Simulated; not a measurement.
# CH₃BCl₂O: a spread of methods and bases, part 2 of 2

Gaussian basis; the settings change from run to run. The steps go on from the part before.

## (7) wB97X-V/aug-cc-pVDZ

This run has atoms shaken by 0.08 Å, the search for lower states set to full.

in.yaml reads:

```yaml
crystal:
  periodic: [false, false, false]
  atoms:
    - {symbol: O, position_ang: [0.209781, 0.806349, 1.335597]}
    - {symbol: B, position_ang: [0.478907, -0.194240, 0.768150]}
    - {symbol: Cl, position_ang: [1.679483, -1.436129, 1.024712]}
    - {symbol: C, position_ang: [-0.182621, -0.369508, -0.876160]}
    - {symbol: Cl, position_ang: [-1.476418, 1.024064, -1.158016]}
    - {symbol: H, position_ang: [-0.439538, 1.577564, 1.190209]}
    - {symbol: H, position_ang: [-0.897797, -1.383643, -0.911550]}
    - {symbol: H, position_ang: [0.451846, -0.217954, -1.694111]}
basis:
  gaussian: {orbitals: aug-cc-pVDZ}
hamiltonian: {xc: {name: wB97X-V}}
scf: {lower_state_search: full}
output: {forces: true}
```

The run is started by

```bash
$ dft run in.yaml --threads 2 --pin off --events-out ev --progress --plain --max-ram 4352MiB
```

The program printed (excerpt; [...] marks lines left out):

```text
Functional definition: wB97X-V
  name "wB97X-V"
  cite "Mardirossian & Head-Gordon, Phys. Chem. Chem. Phys. 16, 9904 (2014) doi:10.1039/C3CP54374A"
  cite "Becke, J. Chem. Phys. 107, 8554 (1997) doi:10.1063/1.475007"
  cite "Vydrov & Van Voorhis, J. Chem. Phys. 133, 244103 (2010) doi:10.1063/1.3521275"
[...]
      + integral(e_c_pw_opposite_spin*poly(b97_u_opposite, cos0, cos1)) + vv10(b, c)
1470 factors; integrals over basis functions are off by at most 7.4e-4 eV
540 factors; integrals over basis functions are off by at most 1.4e-5 eV
[...]
mean field -28851.56748298 eV, -1060.2755487048 hartree, gradient 9.1e-6 eV, S^2 0.000000; 0 other end points of the search recorded, 0 dependent functions left out
[...]
reference -28851.56747966 eV, -1060.2755485827 hartree; 28, 28 occupied and 122, 122 virtual orbitals, 1470 factors
Total energy: -28851.56747966 eV, -1060.2755485827 hartree
Atom 0 at     0.209781     0.806349     1.335597 Å, force    -3.082882    10.527386     6.984547 eV/Å
Atom 1 at     0.478907    -0.194240     0.768150 Å, force     0.687054    -7.653503    -9.802437 eV/Å
Atom 2 at     1.679483    -1.436129     1.024712 Å, force     0.512559    -0.436421     0.858366 eV/Å
Atom 3 at    -0.182621    -0.369508    -0.876160 Å, force    -3.981820    -1.641003     3.677092 eV/Å
Atom 4 at    -1.476418     1.024064    -1.158016 Å, force     0.917394    -0.849927     0.388008 eV/Å
Atom 5 at    -0.439538     1.577564     1.190209 Å, force     1.412927    -2.284606    -0.376565 eV/Å
Atom 6 at    -0.897797    -1.383643    -0.911550 Å, force     2.192675     2.569107    -0.310356 eV/Å
Atom 7 at     0.451846    -0.217954    -1.694111 Å, force     1.342094    -0.231035    -1.418655 eV/Å
Dipole moment:    -0.011515     0.106137     0.155677 e Å
```

Wall time 17 s (2 threads of Arm Neoverse V1, shared host); peak memory 0.56 GiB.

Largest force 13.004 eV/Å, dipole 0.91 D.

## (8) r2SCAN/aug-cc-pVDZ

Set apart from the defaults: D4 dispersion.

in.yaml reads:

```yaml
crystal:
  periodic: [false, false, false]
  atoms:
    - {symbol: O, position_ang: [0.267636, 0.857529, 1.458464]}
    - {symbol: B, position_ang: [0.498396, -0.146793, 0.607501]}
    - {symbol: Cl, position_ang: [1.689895, -1.367083, 1.041718]}
    - {symbol: C, position_ang: [-0.237353, -0.309992, -0.776607]}
    - {symbol: Cl, position_ang: [-1.411471, 1.007743, -1.065886]}
    - {symbol: H, position_ang: [-0.404615, 1.458866, 1.107272]}
    - {symbol: H, position_ang: [-0.783860, -1.253188, -0.823872]}
    - {symbol: H, position_ang: [0.473572, -0.304181, -1.604289]}
basis:
  gaussian: {orbitals: aug-cc-pVDZ}
hamiltonian: {xc: {name: r2SCAN}, dispersion: d4}
output: {forces: true}
```

Same command.

The program printed (excerpt; [...] marks lines left out):

```text
Functional definition: r2SCAN
  name "r2SCAN"
  cite "Furness, Kaplan, Ning, Perdew & Sun, J. Phys. Chem. Lett. 11, 8208 (2020) doi:10.1021/acs.jpclett.0c02405"
  cite "Furness, Kaplan, Ning, Perdew & Sun, J. Phys. Chem. Lett. 11, 9248 (2020) doi:10.1021/acs.jpclett.0c03077"
  parent r2scan
[...]
1442 factors; their error is unknown
[...]
mean field -28854.69766402 eV, -1060.3905807360 hartree, gradient 3.5e-5 eV, S^2 0.000000; 0 other end points of the search recorded, 0 dependent functions left out
[...]
reference -28854.69769022 eV, -1060.3905816992 hartree; 28, 28 occupied and 122, 122 virtual orbitals, 1442 factors
Total energy: -28854.74324491 eV, -1060.3922558030 hartree
Atom 0 at     0.267636     0.857529     1.458464 Å, force     0.108568     0.212940     0.434172 eV/Å
Atom 1 at     0.498396    -0.146793     0.607501 Å, force    -0.179513    -0.064010    -0.367180 eV/Å
Atom 2 at     1.689895    -1.367083     1.041718 Å, force     0.251384    -0.251102     0.099512 eV/Å
Atom 3 at    -0.237353    -0.309992    -0.776607 Å, force     0.307185    -0.200187     0.251545 eV/Å
Atom 4 at    -1.411471     1.007743    -1.065886 Å, force    -0.366222     0.403568    -0.099145 eV/Å
Atom 5 at    -0.404615     1.458866     1.107272 Å, force    -0.154164     0.133680    -0.085831 eV/Å
Atom 6 at    -0.783860    -1.253188    -0.823872 Å, force    -0.131317    -0.228992    -0.024855 eV/Å
Atom 7 at     0.473572    -0.304181    -1.604289 Å, force     0.164080    -0.005898    -0.208219 eV/Å
Dipole moment:    -0.125186    -0.011885    -0.215837 e Å
```

It took 8 s on 2 threads of Arm Neoverse V1, shared host.

Largest force 0.554 eV/Å, dipole 1.20 D.

## (9) LC-wPBE/STO-3G

This run has high accuracy.

Edit in.yaml of step 8 so:

```diff
@@ -12,4 +12,5 @@
 basis:
-  gaussian: {orbitals: aug-cc-pVDZ}
-hamiltonian: {xc: {name: r2SCAN}, dispersion: d4}
+  gaussian: {orbitals: STO-3G}
+hamiltonian: {xc: {name: LC-wPBE}}
+accuracy: high
 output: {forces: true}
```

Same command.

The program printed (excerpt; [...] marks lines left out):

```text
Functional definition: LC-wPBE
  name "LC-wPBE"
  cite "Vydrov & Scuseria, J. Chem. Phys. 125, 234109 (2006) doi:10.1063/1.2409292"
  cite "Heyd & Scuseria, J. Chem. Phys. 120, 7274 (2004) doi:10.1063/1.1668634"
  cite "Ernzerhof & Perdew, J. Chem. Phys. 109, 3313 (1998) doi:10.1063/1.476928"
  cite "Perdew, Burke & Ernzerhof, Phys. Rev. Lett. 77, 3865 (1996) doi:10.1103/PhysRevLett.77.3865"
  parent pbe
[...]
733 factors; integrals over basis functions are off by at most 3.3e-8 eV
310 factors; integrals over basis functions are off by at most 1.1e-9 eV
[...]
mean field -28525.44650199 eV, -1048.2908237060 hartree, gradient 1.7e-8 eV, S^2 0.000000; 0 other end points of the search recorded, 0 dependent functions left out
[...]
reference -28525.44650199 eV, -1048.2908237060 hartree; 28, 28 occupied and 8, 8 virtual orbitals, 733 factors
Total energy: -28525.44650199 eV, -1048.2908237060 hartree
Atom 0 at     0.267636     0.857529     1.458464 Å, force     1.926172    -1.742143     0.982690 eV/Å
Atom 1 at     0.498396    -0.146793     0.607501 Å, force    -0.337135     0.683009     0.288244 eV/Å
Atom 2 at     1.689895    -1.367083     1.041718 Å, force     0.459162    -0.426435     0.220808 eV/Å
Atom 3 at    -0.237353    -0.309992    -0.776607 Å, force     0.338815    -0.489574    -0.048959 eV/Å
Atom 4 at    -1.411471     1.007743    -1.065886 Å, force    -0.602933     0.785790    -0.015690 eV/Å
Atom 5 at    -0.404615     1.458866     1.107272 Å, force    -1.860553     1.559637    -1.099508 eV/Å
Atom 6 at    -0.783860    -1.253188    -0.823872 Å, force    -0.181783    -0.351236    -0.027271 eV/Å
Atom 7 at     0.473572    -0.304181    -1.604289 Å, force     0.258255    -0.019047    -0.300315 eV/Å
Dipole moment:    -0.193989     0.164999    -0.111228 e Å
```

Wall time 2.7 s (2 threads of Arm Neoverse V1, shared host).

Largest force 2.777 eV/Å, dipole 1.33 D.

## (10) wB97X-V/6-31++G**

Edit in.yaml of step 9 so:

```diff
@@ -12,5 +12,4 @@
 basis:
-  gaussian: {orbitals: STO-3G}
-hamiltonian: {xc: {name: LC-wPBE}}
-accuracy: high
+  gaussian: {orbitals: "6-31++G**"}
+hamiltonian: {xc: {name: wB97X-V}}
 output: {forces: true}
```

Same command.

The program printed (excerpt; [...] marks lines left out):

```text
Functional definition: wB97X-V
  name "wB97X-V"
  cite "Mardirossian & Head-Gordon, Phys. Chem. Chem. Phys. 16, 9904 (2014) doi:10.1039/C3CP54374A"
  cite "Becke, J. Chem. Phys. 107, 8554 (1997) doi:10.1063/1.475007"
  cite "Vydrov & Van Voorhis, J. Chem. Phys. 133, 244103 (2010) doi:10.1063/1.3521275"
[...]
      + integral(e_c_pw_opposite_spin*poly(b97_u_opposite, cos0, cos1)) + vv10(b, c)
1061 factors; integrals over basis functions are off by at most 9.1e-4 eV
282 factors; integrals over basis functions are off by at most 1.7e-5 eV
[...]
mean field -28852.03257299 eV, -1060.2926404472 hartree, gradient 2.6e-5 eV, S^2 0.000000; 0 other end points of the search recorded, 0 dependent functions left out
[...]
reference -28852.03256933 eV, -1060.2926403128 hartree; 28, 28 occupied and 93, 93 virtual orbitals, 1061 factors
Total energy: -28852.03256933 eV, -1060.2926403128 hartree
Atom 0 at     0.267636     0.857529     1.458464 Å, force    -0.010940     0.208266     0.235898 eV/Å
Atom 1 at     0.498396    -0.146793     0.607501 Å, force     0.111830    -0.180116    -0.039113 eV/Å
Atom 2 at     1.689895    -1.367083     1.041718 Å, force     0.149016    -0.136190     0.074467 eV/Å
Atom 3 at    -0.237353    -0.309992    -0.776607 Å, force    -0.066388    -0.049005    -0.166361 eV/Å
Atom 4 at    -1.411471     1.007743    -1.065886 Å, force    -0.179398     0.174533    -0.076723 eV/Å
Atom 5 at    -0.404615     1.458866     1.107272 Å, force    -0.062014     0.117023     0.042413 eV/Å
Atom 6 at    -0.783860    -1.253188    -0.823872 Å, force    -0.037880    -0.117771     0.006199 eV/Å
Atom 7 at     0.473572    -0.304181    -1.604289 Å, force     0.095774    -0.016739    -0.076779 eV/Å
Dipole moment:    -0.152990    -0.003639    -0.250560 e Å
```

Run time: 12 s. Hardware: 2 threads of Arm Neoverse V1, shared host.

Largest force 0.315 eV/Å, dipole 1.41 D.

## (11) All runs side by side

| level | charge | multiplicity | geometry | functions | energy (eV) | time |
| --- | --- | --- | --- | --- | --- | --- |
| PBE0-DH/6-31G | 0 | 1 | relaxed | 59 | -28838.474 | 3.8 s |
| r2SCAN50/def2-mTZVPP | 0 | 1 | shaken | 131 | -28852.527 | 7 s |
| rPW86-PBE/pcseg-2 | 0 | 1 | shaken, point charge | 200 | -28888.604 | 11 s |
| PBE/ANO-RCC-VTZP | 0 | 1 | relaxed, point charge | 200 | -28925.278 | 4.3 s |
| wB97X-V/def2-SVP | 0 | 1 | scaled | 93 | -28841.632 | 4.8 s |
| wB97X-V/aug-cc-pVDZ | 0 | 1 | shaken | 150 | -28851.567 | 17 s |
| r2SCAN/aug-cc-pVDZ | 0 | 1 | relaxed | 150 | -28854.743 | 8 s |
| LC-wPBE/STO-3G | 0 | 1 | relaxed | 36 | -28525.447 | 2.7 s |
| wB97X-V/6-31++G** | 0 | 1 | relaxed | 121 | -28852.033 | 12 s |

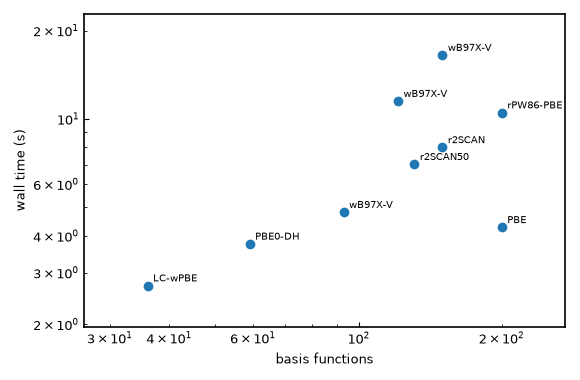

Wall time against the number of basis functions (shared host).

## (12) What came out

The summary covers parts 1 to 2.

| quantity | value |
| --- | --- |
| runs | 9 |
| quickest | LC-wPBE/STO-3G, 2.7 s |
| slowest | wB97X-V/aug-cc-pVDZ, 17 s |
| spread of total energies, same state and geometry | 329.3 eV |
| dipole, same state and geometry | 1.20 to 1.84 D |

**Reading.** Run time spans a factor of 6, from LC-wPBE/STO-3G to wB97X-V/aug-cc-pVDZ. The jobs differ in tasks and options as well as level. Total energies at one charge and spin differ by 329 eV between levels, so only differences within one level mean anything. At the PBE0-D4/def2-TZVP geometry and in the same state, runs without warnings or point charges leave forces up to 2.78 eV/Å (LC-wPBE/STO-3G), against 14.3 eV/Å where the atoms were moved. At that geometry and state the dipole changes by 54 % between the lowest and highest value.
